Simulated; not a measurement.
# Run report: Ge₄H₄O₁₀, single-point calculation

The run: single-point calculation of Ge₄H₄O₁₀, multiplicity 3. Method and program: UKS r2SCANh/6-31G.

The geometry comes from this level: PBE-D4/def2-SVP. Figures and captions count atoms from 1; the log counts them from 0 in places.

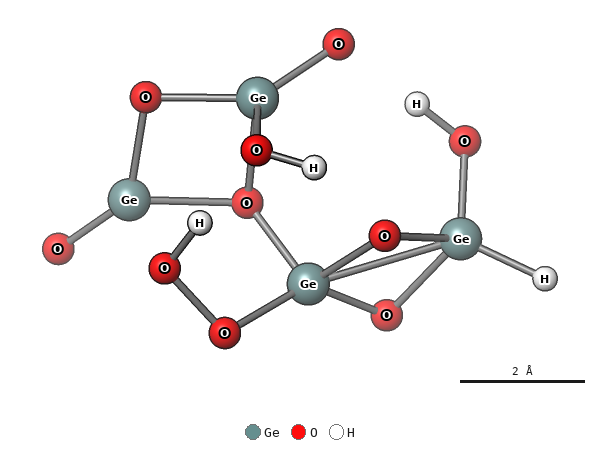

**Figure 1.** The structure as given in the input (ball-and-stick view, seen at a tilt). Sticks mark near contacts. Bond lengths as drawn: Ge–Ge 2.60 Å, Ge–H 1.53 Å, Ge–O 1.64 to 2.03 Å, H–O 0.99 to 1.07 Å and O–O 1.46 Å.

Input file
```yaml
crystal:
  periodic: [false, false, false]
  atoms:
    - {symbol: Ge, position_ang: [-1.532274, 2.193386, 0.846675]}
    - {symbol: Ge, position_ang: [0.353455, -1.398068, 1.061882]}
    - {symbol: Ge, position_ang: [-0.248960, 0.893479, -1.003182]}
    - {symbol: Ge, position_ang: [0.409939, -2.238546, -1.596329]}
    - {symbol: O, position_ang: [0.087476, -2.890775, -3.067088]}
    - {symbol: O, position_ang: [1.180889, 0.662671, -2.145295]}
    - {symbol: O, position_ang: [1.879939, -0.388175, 0.767850]}
    - {symbol: O, position_ang: [0.237432, 1.692678, 0.557111]}
    - {symbol: O, position_ang: [-0.585900, -0.867780, -0.661238]}
    - {symbol: O, position_ang: [-1.786171, 1.783543, -0.994988]}
    - {symbol: O, position_ang: [-0.646325, -1.100369, 2.358999]}
    - {symbol: O, position_ang: [0.875002, -2.820947, 0.046651]}
    - {symbol: O, position_ang: [-2.243173, 1.081535, 1.985440]}
    - {symbol: O, position_ang: [1.834375, -0.588114, -1.754755]}
    - {symbol: H, position_ang: [-1.696871, 0.230580, 2.117448]}
    - {symbol: H, position_ang: [1.670084, 0.526575, 1.088627]}
    - {symbol: H, position_ang: [-1.867476, 3.664382, 1.118114]}
    - {symbol: H, position_ang: [2.078570, -0.436044, -0.725942]}
basis:
  gaussian: {orbitals: 6-31G, fitting: {mean_field: cc-pVTZ-jkfit}}
magnetization: {spin_polarized: true, initial_magnetization: 2}
hamiltonian: {xc: {name: r2SCANh}}
scf: {lower_state_search: off}
output: {forces: true}
```

Hardware: 4 threads of Intel Xeon @ 2.50GHz, 180 GiB of memory available, shared host.

Command:
```bash
dft run in.yaml --threads 4 --pin off --events-out ev --progress --plain --max-ram 6963MiB
```

Log
```
Functional definition: r2SCANh
  name "r2SCANh"
  cite "Bursch, Neugebauer, Ehlert & Grimme, J. Chem. Phys. 156, 134105 (2022) doi:10.1063/5.0086040"
  cite "Furness, Kaplan, Ning, Perdew & Sun, J. Phys. Chem. Lett. 11, 8208 (2020) doi:10.1021/acs.jpclett.0c02405"
  cite "Furness, Kaplan, Ning, Perdew & Sun, J. Phys. Chem. Lett. 11, 9248 (2020) doi:10.1021/acs.jpclett.0c03077"
  parent r2scan
  parameter a = 0.1
  parameter k0 = 0.174
  parameter k1 = 0.065
  parameter a1 = 4.9479
  exchange = (1 - a)*r2scan_x(k0 = k0, k1 = k1, a1 = a1) + a*exact_x
  correlation = r2scan_c
these checks for a lower state are left out or cut short: stability, starts, cluster_reference, orbital_swaps, neighbouring_geometries, increment
1738 factors; integrals over basis functions are off by at most 2.6e-2 eV
mean field evaluation 1: about -246508.5812 eV, gradient 1.0e2 eV
mean field evaluation 2: about -246041.9423 eV, gradient 2.8e2 eV
mean field evaluation 4: about -246533.9163 eV, gradient 5.5e1 eV
mean field evaluation 8: about -246544.5702 eV, gradient 2.8e1 eV
mean field evaluation 16: about -246549.9477 eV, gradient 1.1e0 eV
mean field evaluation 32: about -246549.9798 eV, gradient 1.1e-3 eV
mean field -246549.97982295 eV, -9060.5446409149 hartree, gradient 2.9e-6 eV, S^2 2.019781; 0 other end points of the search recorded, 0 dependent functions left out
the calculation of the forces begins
reference -246549.97984806 eV, -9060.5446418378 hartree; 107, 105 occupied and 107, 109 virtual orbitals, 1738 factors
Total energy: -246549.97984806 eV, -9060.5446418378 hartree
Atom 0 at    -1.532274     2.193386     0.846675 Å, force    -0.947280     1.335413     0.248001 eV/Å
Atom 1 at     0.353455    -1.398068     1.061882 Å, force     0.349805    -0.318132     0.347101 eV/Å
Atom 2 at    -0.248960     0.893479    -1.003182 Å, force    -0.462400     1.443350    -1.625022 eV/Å
Atom 3 at     0.409939    -2.238546    -1.596329 Å, force     1.341390     1.112980     1.569573 eV/Å
Atom 4 at     0.087476    -2.890775    -3.067088 Å, force    -0.516488    -0.735971    -1.567339 eV/Å
Atom 5 at     1.180889     0.662671    -2.145295 Å, force    -3.772637     6.662594    -2.338679 eV/Å
Atom 6 at     1.879939    -0.388175     0.767850 Å, force    -0.937633     0.114466    -0.298888 eV/Å
Atom 7 at     0.237432     1.692678     0.557111 Å, force    -0.012385    -0.539292     0.386320 eV/Å
Atom 8 at    -0.585900    -0.867780    -0.661238 Å, force     1.185751    -0.477514    -0.035561 eV/Å
Atom 9 at    -1.786171     1.783543    -0.994988 Å, force    -0.482006     0.228052     0.750173 eV/Å
Atom 10 at    -0.646325    -1.100369     2.358999 Å, force    -0.208233     0.104232     0.139477 eV/Å
Atom 11 at     0.875002    -2.820947     0.046651 Å, force    -0.506271     0.005423    -0.040541 eV/Å
Atom 12 at    -2.243173     1.081535     1.985440 Å, force     0.705817    -0.429201    -0.151611 eV/Å
Atom 13 at     1.834375    -0.588114    -1.754755 Å, force     3.995069    -7.882171     1.596681 eV/Å
Atom 14 at    -1.696871     0.230580     2.117448 Å, force    -0.635463     0.026816     0.487752 eV/Å
Atom 15 at     1.670084     0.526575     1.088627 Å, force     0.481320     0.265452     0.113304 eV/Å
Atom 16 at    -1.867476     3.664382     1.118114 Å, force     0.110627    -0.323644    -0.002957 eV/Å
Atom 17 at     2.078570    -0.436044    -0.725942 Å, force     0.311017    -0.592850     0.422217 eV/Å
Dipole moment:     0.299728     0.590194     0.089229 e Å
Checks for a lower state left out: stability, starts, cluster_reference, orbital_swaps, neighbouring_geometries, increment
```

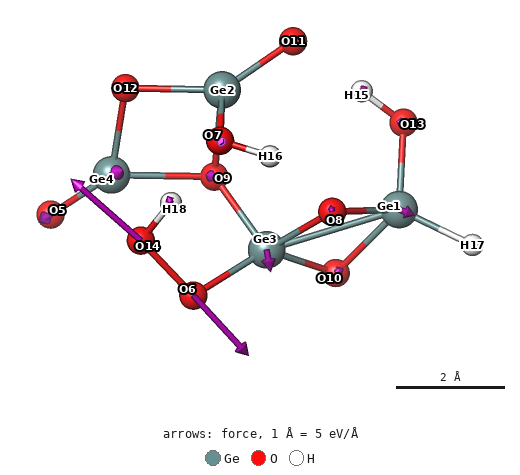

**Figure 2.** Forces on the atoms as pink arrows (ball-and-stick view, seen on its broad side; atoms are numbered from 1 in the order of the input); the smallest are left out. The largest act on O14 (8.98 eV/Å); O6 (8.01 eV/Å). The geometry is not a stationary point of this energy.

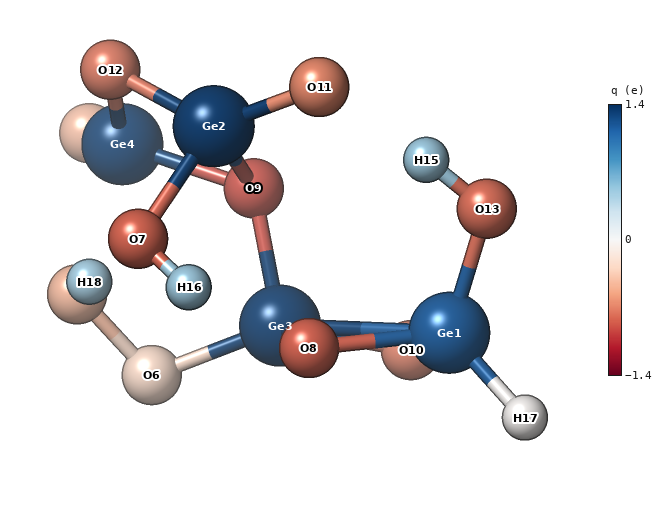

**Figure 3.** Mulliken charges, as the colour of each atom (ball-and-stick view, seen at a tilt; atoms are numbered from 1 in the order of the input). By element: Ge +1.18 to +1.35, O −0.90 to −0.28 and H −0.03 to +0.50 e.

Summary

```tsv
quantity	value
outcome	converged
total energy	−246549.9798 eV
⟨S²⟩	2.020
largest force (length of the vector)	8.980 eV/Å
dipole moment	3.21 D
wall time	72 s (CPU time 4.6 min)
peak memory	1.2 GiB
```
